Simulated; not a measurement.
## CH₄SiTe: single-point calculation

- system: CH₄SiTe
- method: RKS wB97M-V/def2-TZVPP

The geometry comes from this level: PBE0-D4/def2-TZVP.

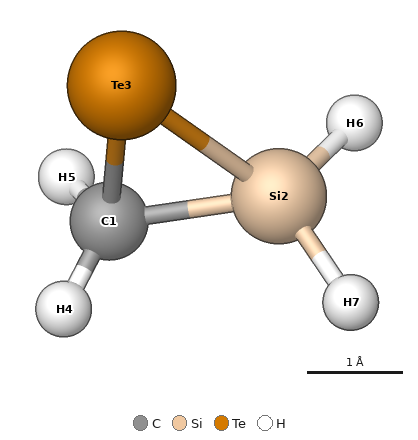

**Figure 1.** The structure (ball-and-stick view, seen at a tilt; atoms are numbered from 1 in the order of the input). Bond lengths as drawn: C–H 1.08 Å, C–Si 1.84 Å, C–Te 2.23 Å, H–Si 1.48 Å and Si–Te 2.43 Å.

## The input
```yaml
crystal:
  periodic: [false, false, false]
  atoms:
    - {symbol: C, position_ang: [-0.704613, -0.316075, -0.523450]}
    - {symbol: Si, position_ang: [0.657390, 0.498246, 0.408247]}
    - {symbol: Te, position_ang: [0.148460, -1.837067, 0.860345]}
    - {symbol: H, position_ang: [-0.554770, -0.599591, -1.559566]}
    - {symbol: H, position_ang: [-1.736502, -0.093294, -0.274565]}
    - {symbol: H, position_ang: [0.292802, 1.517591, 1.416815]}
    - {symbol: H, position_ang: [1.897232, 0.830191, -0.327826]}
basis:
  gaussian: {orbitals: def2-TZVPP}
hamiltonian: {xc: {name: wB97M-V}}
```

Launched with:
```bash
dft run in.yaml --threads 2 --pin off --events-out ev --progress --plain --max-ram 4352MiB
```

## Log
```
Functional definition: wB97M-V
  name "wB97M-V"
  cite "Mardirossian & Head-Gordon, J. Chem. Phys. 144, 214110 (2016) doi:10.1063/1.4952647"
  cite "Becke, J. Chem. Phys. 107, 8554 (1997) doi:10.1063/1.475007"
  cite "Vydrov & Van Voorhis, J. Chem. Phys. 133, 244103 (2010) doi:10.1063/1.3521275"
  # Of w^i u^j: cxij and so on, Table III.
  parameter omega = 0.3/bohr
  parameter cx = 0.15
  parameter cx01 = 1.007
  parameter cx10 = 0.259
  parameter css00 = 0.443
  parameter css04 = -1.437
  parameter css10 = -4.535
  parameter css20 = -3.390
  parameter css43 = 4.278
  parameter cos00 = 1.000
  parameter cos10 = 1.358
  parameter cos20 = 2.924
  parameter cos21 = -8.812
  parameter cos60 = -1.390
  parameter cos61 = 9.142
  parameter b = 6.0
  parameter c = 0.01
  gx(w, u) = 1 - cx + cx01*u + cx10*w
  gss(w, u) = css00 + css04*u^4 + css10*w + css20*w^2 + css43*w^4*u^3
  gos(w, u) = cos00 + cos10*w + (cos20 + cos21*u)*w^2 + (cos60 + cos61*u)*w^6
  exchange = spin_sum(e_x_unif_sr(omega)*gx(b97_w, b97_u_x)) + cx*exact_x_sr(omega) + exact_x_lr(omega)
  correlation = spin_sum(e_c_pw_mod_same_spin*gss(b97_w, b97_u_same))
      + integral(e_c_pw_mod_opposite_spin*gos(b97_w_opposite, b97_u_opposite)) + vv10(b, c)
1118 factors; their error is unknown
256 factors; integrals over basis functions are off by at most 4.9e-5 eV
mean field evaluation 1: about -16268.9378 eV, gradient 3.4e1 eV
mean field evaluation 2: about -16268.8516 eV, gradient 3.3e1 eV
mean field evaluation 4: about -16271.5435 eV, gradient 1.4e0 eV
mean field evaluation 8: about -16271.5540 eV, gradient 2.2e-2 eV
mean field evaluation 16: about -16271.5862 eV, gradient 7.9e-5 eV
mean field -16271.58617131 eV, -597.9697625185 hartree, gradient 7.9e-5 eV, S^2 0.000000; 0 other end points of the search recorded, 0 dependent functions left out
reference -16271.58621678 eV, -597.9697641893 hartree; 24, 24 occupied and 155, 155 virtual orbitals, 1118 factors
Total energy: -16271.58621678 eV, -597.9697641893 hartree
```

## Key numbers

```json
{"quantity": "outcome", "value": "converged"}
{"quantity": "total energy", "value": "−16271.5862 eV"}
{"quantity": "SCF solution under orbital rotations", "value": "stable"}
{"quantity": "hardware", "value": "2 threads of AMD EPYC, 31 GiB of memory available, shared host"}
{"quantity": "wall time", "value": "8 s (CPU time 15 s)"}
{"quantity": "peak memory", "value": "0.4 GiB"}
```
